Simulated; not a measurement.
**Single-point calculation, with input and output: AlNi**

- system: AlNi (P1, 4 atoms in the cell)
- method: DFT, PBE, plane waves, PAW, no spin polarisation

The structure derives from an entry of the Crystallography Open Database. Some settings of this run were made unusual or wrong on purpose. Figures and captions count atoms from 1; the log counts them from 0 in places.

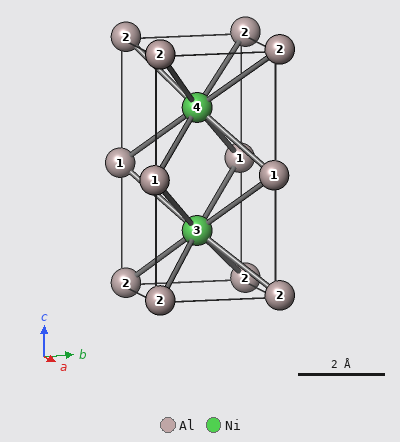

Figure 1. The structure (ball-and-stick view of the cell of the calculation, seen slightly off an axis; atoms are numbered from 1 in the order of the input).

What the run reported:

```tsv
quantity	value
outcome	converged
space group (tolerance 0.01 Å)	P1 (1)
electrons treated	42
free energy	−10863.8175 eV
Fermi energy	23.245 eV
gap on the k-point mesh	none (metallic)
pressure	−738.95 GPa
largest force (length of the vector)	2.972 eV/Å
hardware	1 thread of Arm Neoverse V2, 24 GiB of memory available, shared host
wall time	15 s
peak memory	0.36 GiB
```

What went wrong:

A setting was made wrong on purpose: a cutoff far too low (`basis.ecutwfc`). The plane-wave basis is far from complete, so energies, forces and above all the stress are wrong. The program still converged, but the numbers can't be taken as results for the intended system. Notes on the run: the cutoff is below the recommended one.

Input:
```yaml
crystal:
  lattice:
    - [2.8930835342, 0.0, 0.0]
    - [0.0, 2.8930835342, 0.0]
    - [0.0, 0.0, 5.7861670685]
  atoms:
    - { symbol: Al, position: [-0.0014068568, -0.0115715065, 0.4971656966] }
    - { symbol: Al, position: [0.0042205705, 0.0347145194, 0.0085029102] }
    - { symbol: Ni, position: [0.4985931432, 0.4884284935, 0.2471656966] }
    - { symbol: Ni, position: [0.4985931432, 0.4884284935, 0.7471656966] }
basis:
  ecutwfc: "80 eV"
kpoints:
  mp_grid: { grid: [12, 12, 6] }
hamiltonian:
  xc: pbe
scf:
  occupations: { method: gaussian, width: 0.15 }
  max_iter: 80
output:
  forces: true
  eigenvalues: true
  stress: true
```

Run as:
```bash
dft run input.yaml --threads 1 --pin off --max-ram 2560MiB --backend cpu --events-out ev --progress --plain --runs-dir out
```

What the program printed:
```
Warning: basis.ecutwfc = 80 eV is below the records' recommended 420 eV, and the density's cutoff is lower with it unless basis.ecutrho_ratio is high enough to keep the records' density cutoff: compare with a run at a higher cutoff
Engine: dft, aarch64-unknown-linux-gnu
Pseudopotentials: kind: paw
Pseudopotential: Al, paw, valence charge 3, recommended cutoff 420 eV (normal), Al.paw
Pseudopotential: Ni, paw, valence charge 18, recommended cutoff 420 eV (normal), Ni.paw
Functional definition: PBE
  parameter kappa = 0.804
  parameter beta = 0.06672455060314922
  exchange = pbe_x(kappa = kappa, mu = beta*pi^2/3)
  correlation = pbe_c(beta = beta)
Crystal: 4 atoms, lattice volume = 48.430 Å³
Basis set: ecut = 80 eV, 77 PW (Γ), exchange–correlation on 18×18×36 points (8 copies of the dense FFT grid, shifted against one another)
Bands: 26, of which v1, the nominal top of the filled ones, is band 21 counted from 1 (20 counted from 0)
Symmetry: 1 space group operations
Space group: P1 (ITA 1), of the structure as read, at distance tolerance 3.6e-5 Å
k-points: 436 of 864 (time reversal used)
Non-local potential: Al, projectors of the file, l = 0: 2, l = 1: 2, l = 2: 1
Non-local potential: Ni, projectors of the file, l = 0: 3, l = 1: 2, l = 2: 3, l = 3: 1
PAW form: soft (Blöchl's): semilocal exchange-correlation on the pseudo side does not see the compensation charge
PAW one-centre angular grid: Al, 110 points (default); XC on 64 Gauss nodes
PAW one-centre angular grid: Ni, 590 points (default); XC on 64 Gauss nodes
Initial density: superposition of atomic densities (neutral atoms: chi_scale 0, normalization atom), corrected by the library's trained network
Initial wavefunctions: pseudopotential atomic-orbital guess
Functional: x = pbe(κ = 0.804, μ = 0.2195149727645171), c = pbe(β = 0.06672455060314922)
SCF iter   1: F=—  HF=-12220.546199 eV  |F-HF|=—  |Δ(HF+E_count)|=         —  Δρ=2.29e0  dr2=1.75e3  ethr=1.77e-3  ⟨swp⟩=1.0  Hψ=34338  notcnv=0
preconditioner: auto → LDOS  [metal: Δε(μ)=0.011 eV  Ē_g=12.065 eV  σ=0.150 eV  W_gap=0.04  n_scr=16 (ndim 8)  ℏωp=27.2 eV  f_vac=0.228  D(μ)=1.68/eV (n_scr^D=16)  β→1.0]
SCF iter   2: F=—  HF=-10903.105340 eV  |F-HF|=—  |Δ(HF+E_count)|=    1.32e3  Δρ=3.62e-1  dr2=7.65e1  ethr=1.77e-3  ⟨swp⟩=10.5  Hψ=78714  notcnv=0  defer=261
SCF iter   3: F=—  HF=-10865.394721 eV  |F-HF|=—  |Δ(HF+E_count)|=    3.77e1  Δρ=7.02e-2  dr2=6.03e0  ethr=1.77e-3  ⟨swp⟩=9.0  Hψ=44940  notcnv=0  defer=258
SCF iter   4: F=—  HF=-10864.608009 eV  |F-HF|=—  |Δ(HF+E_count)|=   7.87e-1  Δρ=4.68e-2  dr2=3.26e0  ethr=1.77e-3  ⟨swp⟩=7.2  Hψ=33676  notcnv=0  defer=214
SCF iter   5: F=—  HF=-10863.798081 eV  |F-HF|=—  |Δ(HF+E_count)|=   8.10e-1  Δρ=4.54e-3  dr2=1.11e-2  ethr=1.77e-3  ⟨swp⟩=4.6  Hψ=24248  notcnv=0  defer=210
SCF iter   6: F=—  HF=-10863.796257 eV  |F-HF|=—  |Δ(HF+E_count)|=   1.82e-3  Δρ=1.29e-3  dr2=1.68e-3  ethr=2.63e-5  ⟨swp⟩=2.4  Hψ=18115  notcnv=0  defer=139
SCF iter   7: F=—  HF=-10863.795867 eV  |F-HF|=—  |Δ(HF+E_count)|=   3.90e-4  Δρ=3.22e-4  dr2=9.05e-5  ethr=4.00e-6  ⟨swp⟩=2.0  Hψ=15941  notcnv=0  defer=134
SCF iter   8: F=—  HF=-10863.817500 eV  |F-HF|=—  |Δ(HF+E_count)|=   2.16e-2  Δρ=1.89e-4  dr2=3.14e-5  ethr=2.15e-7  ⟨swp⟩=2.3  Hψ=18465  notcnv=0  defer=133
SCF iter   9: F=—  HF=-10863.817493 eV  |F-HF|=—  |Δ(HF+E_count)|=   6.56e-6  Δρ=5.05e-5  dr2=2.21e-6  ethr=7.48e-8  ⟨swp⟩=2.2  Hψ=15428  notcnv=0  defer=132
SCF iter  10: F=-10863.817493 eV  HF=-10863.817493 eV  |F-HF|=4.69e-8  |Δ(HF+E_count)|=   2.15e-7  Δρ=1.22e-5  dr2=8.35e-8  ethr=2.38e-10  ⟨swp⟩=10.2  Hψ=76836  notcnv=0
SCF 1 converged in 10 iterations: F = -10863.817493 eV  dr2 = 8.35e-8
  greatest PAW one-centre occupation: 1.564 electrons in one spin orbital (limit 2), on the Ni atom at site 2 (counted from 0), in its partial waves of l = 1
```

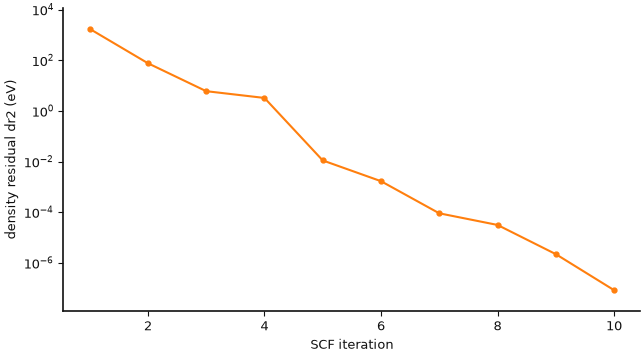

Figure 2. Convergence of the self-consistent field: density residual dr2 against the SCF iteration. The residual falls at every step.

```
SCF converged after 10 iterations
Free energy (F): -10863.817493 eV
Harris-Foulkes:  -10863.817493 eV  (|F-HF|=4.69e-8)
Internal energy: -10863.789630 eV  (E = F + TS)
E sigma→0 (E₀):  -10863.803561 eV
Entropy (-TS):   -0.027863 eV (-6.966 meV/atom)
Fermi energy:    23.244808 eV
--- Per-component energies (eV) ---
  E_band       = -1670.965985
  E_kinetic    = 1188.252015
  E_local      = -3916.983872  (includes V_loc(G=0)·N_el)
  E_nonlocal   = 148.041488
  E_hartree    = 914.337930
  E_xc         = -461.205277
  E_vxc        = -554.711722  (∫ρ·V_xc dr)
  E_paw        = -3595.779530  (= ΣΔE_a)
  E_vpaw       = -355.910644  (= ΣTr[D̂ρ^β])
  E_aug_tail   = -8.330404  (compensation charges beyond the density's cutoff)
  E_ewald      = -5132.121979
  E_smearing   = -0.027863  (= −TS)
  E_closure    = -0.000000  (closes the sum)
  Σ components = -10863.817493   (vs F -10863.817493, Δ=0.00e0)
--- Forces (eV/Å), atoms counted from 1 ---
  atom   1  Al     0.00801997     0.05386701     0.09813775
  atom   2  Al    -0.32722595    -2.61993462    -1.36500802
  atom   3  Ni     0.19967299     1.58933303     0.97535760
  atom   4  Ni     0.12235523     0.99758867     0.30391795
  max |Σ_I F_I| component: 2.09e-2 eV/Å
--- Stress (GPa, compression-positive) ---
     -738.557472       0.938100       0.436306
        0.938100    -739.177218       3.281572
        0.436306       3.281572    -739.112564
  P = ⅓ Tr σ = -738.9491 GPa (-7389.491 kbar)
--- Band table (eV; the first three rows and the last of 436) ---
  k-point 0: bands = ["-200.1456", "-180.8133", "-129.7475", "-117.1970", "-117.1962", "-94.3053", "-94.2894", "-94.2534", "4.4200", "5.2068", "6.8562", "7.7698", "7.7771", "13.9880", "17.5830", "22.0020", "22.0211", "28.1593", "29.0531", "29.0969", "29.1089", "29.4310", "29.4507", "29.5558", "29.5643", "30.9339"]
  k-point 1: bands = ["-193.2214", "-180.7608", "-114.4648", "-111.1429", "-111.1246", "-94.2432", "-94.2267", "-93.9872", "4.5591", "5.7517", "6.8494", "15.0183", "18.9029", "18.9822", "21.3142", "21.5754", "22.0788", "28.6421", "28.8297", "28.8592", "28.9105", "29.3839", "29.6052", "29.6611", "30.2321", "30.6456"]
  k-point 2: bands = ["-193.4129", "-186.5369", "-114.8573", "-112.0227", "-111.2336", "-111.2155", "-97.8528", "-97.8393", "4.4296", "5.1366", "6.8291", "16.3880", "19.0395", "19.1264", "19.6448", "20.9851", "21.7839", "22.0695", "23.7315", "23.7866", "27.5751", "29.4528", "29.6716", "29.8553", "30.0059", "30.2912"]
  k-point 435: bands = ["-195.6612", "-195.6322", "-117.9969", "-117.9452", "-111.5518", "-111.5491", "-111.5323", "-111.5295", "10.4079", "10.5700", "15.3713", "15.3865", "15.4425", "15.4604", "18.8293", "18.8963", "18.9119", "19.2134", "19.2466", "19.2808", "19.4615", "19.5210", "25.8708", "26.0032", "26.9667", "27.1130"]
```
